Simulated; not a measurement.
# V_O (site 2) (+2) in a 64-atom cell of LiLaO2 (P2_1/c), part 2 of 2

Wanted: the geometry of V_O (site 2) at charge +2 in LiLaO2 (P2_1/c), and the states that it brings. We take a cell of 64 host atoms with 1 O taken out.

Plane-wave PAW DFT, PBEsol; relaxation and single points of a defect supercell at fixed charge in a uniform background.

So far: Set-up; Relaxation, PBEsol.

### 3. Single point

Level of this step: plane-wave PAW DFT, PBEsol; single point of a charged defect supercell on the structure relaxed with PBEsol.

Defect states can disperse in a cell of this size, so the energy is taken again at a 2×2×2 shifted mesh, on the relaxed structure. This run also reports how far each state near the gap is spread.

The sampling is now a 2×2×2 shifted mesh.

Contents of qp2.point/input.yaml:

```yaml
crystal:
  checkpoint: "../qp2.relax.run"
  host: checkpoint
total_charge: 2
basis:
  ecutwfc: 420
  xc_grid: 2
hamiltonian:
  xc: pbesol
kpoints:
  mp_grid: { grid: [2, 2, 2], shift: [0.5, 0.5, 0.5] }
scf:
  occupations: { method: fermi_dirac, width: 0.01 }
  max_iter: 80
output:
  forces: true
  eigenvalues: true
  charged_corrections:
    epsilon: [4.5, 4.58, 4.51]
    static_epsilon: [[20.94, 0.0, 1.74], [0.0, 19.87, 0.0], [1.74, 0.0, 23.55]]
    defect_position: [0.387811, 0.302505, 0.175212]
  eigenstates: { localisation: true }
  populations: true
  band_densities: [{ bands: [v1, v1] }, { bands: [c1, c1] }]
  write_density: true
  write_potential: true
  volumetric_format: npy
checkpoint:
  read: "../qp2.relax.run"
  write: "../qp2.point.run"
  compress: false
  write_wavefunctions: false
  write_every: 100000
```

Launch:

```
> dft run input.yaml --threads 4 --pin off --max-ram 7536MiB --backend cpu --events-out ev --progress --plain --runs-dir out
```

Numbers of over 12 decimals in the logs are rounded to 6 here.

What it wrote:

```text
[...]
crystal.checkpoint: the structure is that of <dir>, a `relax` run, at its step 10: its result, under pbesol at a charge of 2 e; 63 atoms read, 0 with a starting moment; crystal.structure_sha256 for this input is
La: projections on atomic orbitals take those of the free atom [Kr 4d10] 4f0 5s2 5p6 5d1 6s2, of charge +0.00 (hamiltonian.pseudopotentials.projection_atoms); the dataset's partial waves leave at most 1.9e-5 of an orbital's norm unspanned inside its sphere
[...]
Crystal: 63 atoms, lattice volume = 819.245 Å³
Basis set: ecut = 420 eV, 16015 PW (Γ), exchange–correlation on 150×128×150 points (8 copies of the dense FFT grid, shifted against one another)
Bands: 267, of which v1, the nominal top of the filled ones, is band 204 counted from 1 (203 counted from 0)
Symmetry: 1 space group operations
[...]
k-points: 4 of 8 (time reversal used)
[...]
Stability of the state it starts from, as read at its close in the unpolarized treatment: not read negative (Ritz values of 1 − χ₀K, real part plus size of imaginary part, from 1.0 to 1.3, by its mixing steps under no symmetry)
[...]
iter 1 solved again at ethr=8.54e-8 eV; its pass at ethr=3.10e-3 eV (dr2=3.48e-4 eV) is discarded
[...]
SCF iter   6: F=-119334.609185 eV  HF=-119334.609185 eV  |F-HF|=4.70e-9  |Δ(HF+E_count)|=   3.68e-8  Δρ=8.50e-7  dr2=9.79e-9  ethr=2.45e-11  ⟨swp⟩=16.8  Hψ=7249  notcnv=0
SCF 1 converged in 6 iterations: F = -119334.609185 eV  dr2 = 9.79e-9
[...]
SCF converged after 6 iterations
Free energy (F): -119334.609185 eV
[...]
Internal energy: -119334.609185 eV  (E = F + TS)
E sigma→0 (E₀):  -119334.609185 eV
Fermi energy:    10.037444 eV
[...]
--- Forces (eV/Å), atoms counted from 1 ---
  atom   1  Li     0.00420560    -0.00195344     0.00122089
  atom   2  Li    -0.00014822     0.00459352    -0.00363543
  [... 11 atoms left out ...]
  atom  14  Li    -0.00551589     0.01081816    -0.00486125
  [... 3 atoms left out ...]
  atom  18  La    -0.00468733    -0.00022909    -0.00313144
  [... 2 atoms left out ...]
  atom  21  La     0.00082771    -0.00585383    -0.01258741
  [... 6 atoms left out ...]
  atom  28  La    -0.00373996     0.00205644     0.00360178
  atom  29  La     0.00438050    -0.00055578     0.00317505
  [... 3 atoms left out ...]
  atom  33  O      0.00137176    -0.00586696     0.00509980
  [... 2 atoms left out ...]
  atom  36  O      0.00448458    -0.00365987    -0.00087677
  [... 2 atoms left out ...]
  atom  39  O      0.00623918    -0.01704242     0.00112973
  [... 11 atoms left out ...]
  atom  51  O     -0.00590627     0.00477510    -0.00951344
  [... 12 atoms left out ...]
  max |Σ_I F_I| component: 1.84e-5 eV/Å
--- Charged-cell corrections in eV (Makov–Payne, q = +2.000 e, ε = [4.500, 4.580, 4.510] of the electrons, [[20.940, 0.000, 1.740], [0.000, 19.870, 0.000], [1.740, 0.000, 23.550]] with the ions) ---
[...]
F Makov-Payne    = n/a  (the rows are of the electrons' constant alone; dft place-levels tells what screens the charge)
[...]
--- Band table (eV) ---
[...]
[... further k-points left out ...]
--- Löwdin populations: 63 sites ---
  site symbol       q [e]
     0     Li      2.2494
     1     Li      2.2507
  [... 11 atoms left out ...]
    13     Li      2.2629
  [... 3 atoms left out ...]
    17     La     10.2401
  [... 2 atoms left out ...]
    20     La     10.2113
  [... 6 atoms left out ...]
    27     La     10.1963
    28     La     10.2206
  [... 3 atoms left out ...]
    32      O      6.6842
  [... 2 atoms left out ...]
    35      O      6.6483
  [... 2 atoms left out ...]
    38      O      6.6451
  [... 11 atoms left out ...]
    50      O      6.7181
  [... 12 atoms left out ...]
  spilling = 0.004344 (of n_electrons = 408.000000)
--- Band densities, each state counted as filled ---
  window                                       electrons  max residual (eV)  cut levels
  bands: [v1, v1]                               2.000000             1.5e-9           0
  bands: [c1, c1]                               2.000000             2.3e-4           0
```

It took 61 s on 4 threads of Intel Xeon Platinum 8259CL at 2.50GHz (Skylake/Cascade Lake), shared host; peak memory 4.2 GiB.

Under PBEsol at a 2×2×2 shifted mesh the largest force component on this structure is 0.02 eV/Å.

States next to the filling edge at the first k-point, on the run's own zero (eigenstates.tsv). The participation number counts the atoms that a state is spread over, of 63; bands count from 0.

```tsv
spin	band	energy (eV)	occupation	participation	largest share on	share
both	198	8.263	2.00	26.1	O44	0.10
both	199	8.312	2.00	30.4	O57	0.07
both	200	8.331	2.00	29.2	O38	0.07
both	201	8.354	2.00	27.1	O50	0.08
both	202	8.446	2.00	30.0	O44	0.07
both	203	8.464	2.00	31.9	O38	0.06
both	204	11.550	0.00	12.2	La29	0.14
both	205	12.559	0.00	35.2	La21	0.07
both	206	12.621	0.00	32.3	La19	0.09
both	207	12.669	0.00	39.8	La29	0.06
both	208	12.702	0.00	36.4	La17	0.06
```

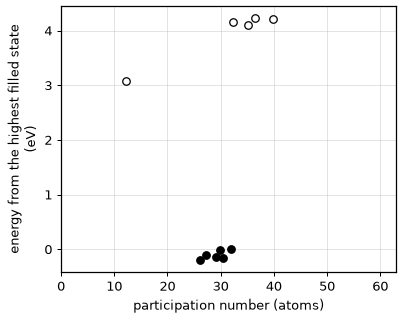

States next to the filling edge at the first k-point: energy against spread. Filled marks are occupied, open marks empty.

Under PBEsol at the first k-point of a 2×2×2 shifted mesh, the highest filled state is spread over 32 of 63 atoms, and the lowest empty one, 3.09 eV above it, is spread over 12 of 63 atoms.

Valence electrons by atom (Löwdin), nearest atoms first, with the excess over far atoms of the same element, which can also hold differences between inequivalent host sites (the log counts sites from 0):

```tsv
atom	distance from the centre (Å)	electrons	excess
Li1	2.39	2.249	-0.005
La18	2.62	10.240	0.052
La21	2.64	10.211	0.023
La29	2.67	10.221	0.032
Li14	2.69	2.263	0.009
O33	2.71	6.684	0.004
La28	2.74	10.196	0.008
O36	2.77	6.648	-0.032
```

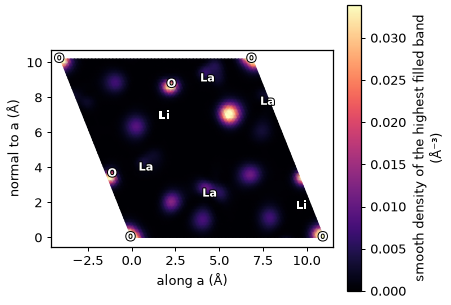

Smooth density of the highest filled band in the ac plane at fractional y = 0.303, through the centre, with atoms of Li and La and O within 0.45 Å of it.

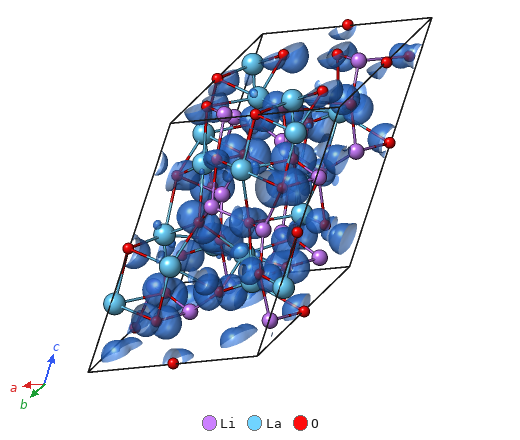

Surface of smooth density of the highest filled band = 0.0059 Å⁻³, which holds about 70 % of the integral of its size. Bonds to atoms that aren't drawn are left out.

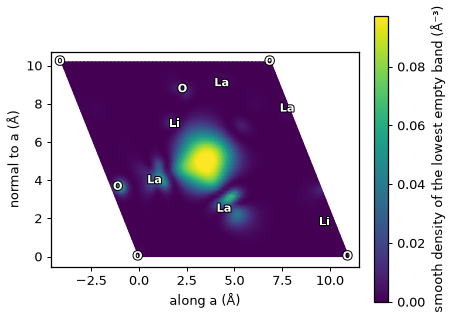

Smooth density of the lowest empty band in the ac plane at fractional y = 0.303, through the centre, with atoms of Li and La and O within 0.45 Å of it.

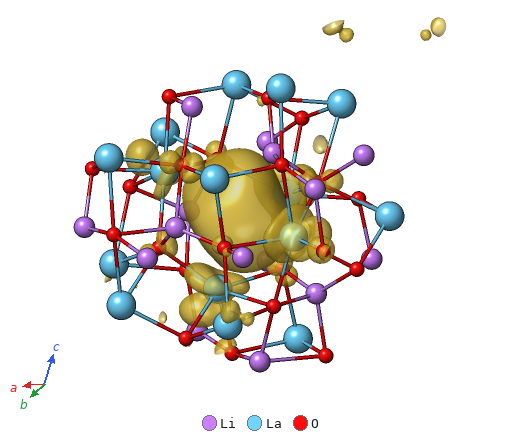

Surface of smooth density of the lowest empty band = 0.013 Å⁻³, which holds about 70 % of the integral of its size. Atoms within 5.5 Å of the centre are drawn.

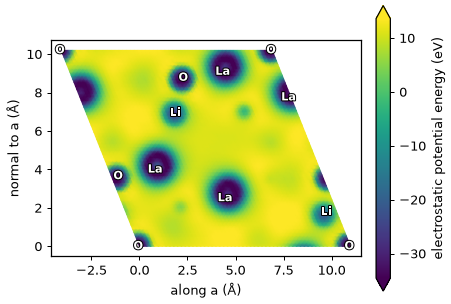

Electrostatic potential energy in the ac plane at fractional y = 0.303, through the centre, with atoms of Li and La and O within 0.45 Å of it. With pseudopotentials it is smooth inside the atoms' cores, unlike the true potential.

From the caveats of place-levels on the PBEsol run of this state at a 2×2×2 shifted mesh, each cut to its opening words:

- charge +2: it parts from the run at its places by a charge that spreads by about 1.7 Å along one vector (1.4 Å or more is wide), by its potential at epsilon [4.5, 4.58, [...]
- charge +2: its alignment with the host at atomic sites is doubtful: the mean over the far sites moves by -0.0644 eV from their farther parts to their nearer, more than [...]

### 4. Results

```json
{
  "charge": "+2",
  "total moment": "none, the run has no spin polarisation",
  "energy gained in the first finished relaxation of this state as set up": "2.62 eV, from the randomly displaced start",
  "largest displacement from the ideal sites": "0.59 Å",
  "atoms nearest to the centre": "Li 2.39, La 2.62, La 2.64, La 2.67, Li 2.69, O 2.71, La 2.74, O 2.77 Å",
  "highest filled state at the first k-point": "spread over 32 of 63 atoms",
  "lowest empty state at the first k-point": "3.09 eV above it, spread over 12 of 63 atoms"
}
```

What this shows: At charge +2 the cell relaxes by 2.62 eV from its start (a figure that depends in part on that start) in its first finished relaxation; after the last one (PBEsol) atoms stand up to 0.59 Å from the ideal sites; at the first k-point the highest filled state is spread over 32 of 63 atoms and the lowest empty one lies 3.09 eV above it. place-levels (PBEsol) holds charge +2 at 0 μB, and puts (+2/+1) at 2.18 eV above the valence top, with a gap of 3.74 eV. The energy fell by 2.624 eV from the randomly displaced start; against the sites as typed, Li14 ends farthest off, by 0.59 Å, once the mean shift is taken out. Against a neutral run at the same places, place-levels reads the difference in charge as wide (1.65 Å where it is widest against the cell, wide from 1.45 Å); the carrier so read can be that of either run. Limits: PBEsol makes the gap too small and tends to spread out bound carriers; spin–orbit coupling, which can matter with heavy atoms, is left out.

[Logs are printed without paths, hosts, clocks, repeated set-up lines and the standing remarks that a program may print on its own settings, such as how far it seeks lower states.]

[Hosts, paths, dates, database ids (printed as entryN), source tags and the programs' standing remarks are cut or masked in the printed files.]

[A defect's name tells the site on which it was built; relaxed atoms can leave that site.]

[For some hosts the program warned that the k-mesh of the response run may be too coarse for force constants and the static dielectric constant; such warnings are not shown here.]
